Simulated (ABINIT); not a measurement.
# Band structure of CaO₂

CaO₂ (space group I4/mmm, No. 139); a = 3.280 Å and c = 6.715 Å. These bands were calculated in ABINIT with the PBEsol functional (a plane-wave cutoff of 980 eV). Dots are the computed points. Zero is the top of the valence band.

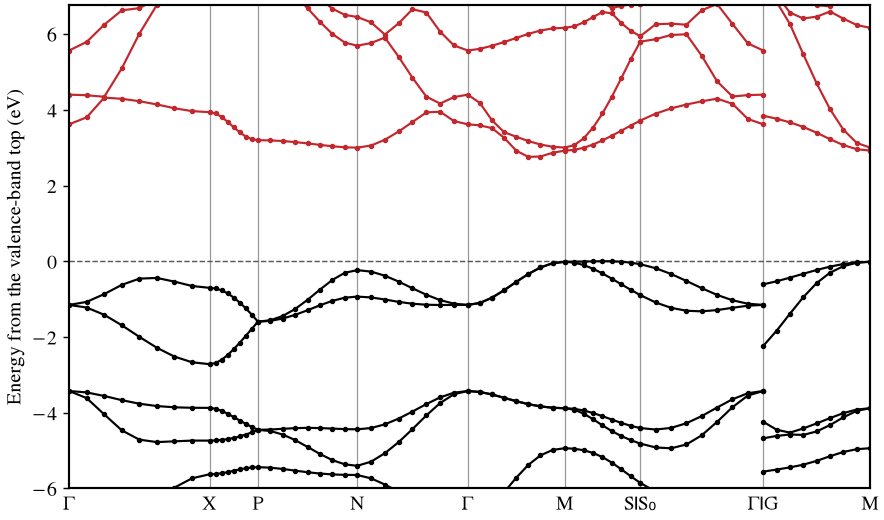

Along this path the valence-band top lies between M and S (about 50 % of the way from M) and the conduction-band bottom between M and Γ (about 38 % of the way from M). That makes an indirect gap of 2.76 eV. Vertical transitions start at 2.92 eV, between M and Γ (about 13 % of the way from M). The uppermost set of filled bands, two in number, spans 2.7 eV on these lines. Gaps from PBEsol tend to fall short of measured ones, often by a third or more. The run says nothing on whether this crystal structure is the stable one.

Measured cost of this study's runs, whether or not they are used above (ABINIT, PBEsol, CaO2, 3 atoms, cutoff 36 Ha), all on 4 MPI ranks of Arm Neoverse V2, shared host:

| run | k-mesh | wall time |
| --- | --- | --- |
| SCF | 8×8×8 | 27 s |
| bands | – | 19 s |

Each time is that of one step. Some steps read the files of earlier runs, which need not all be listed here.
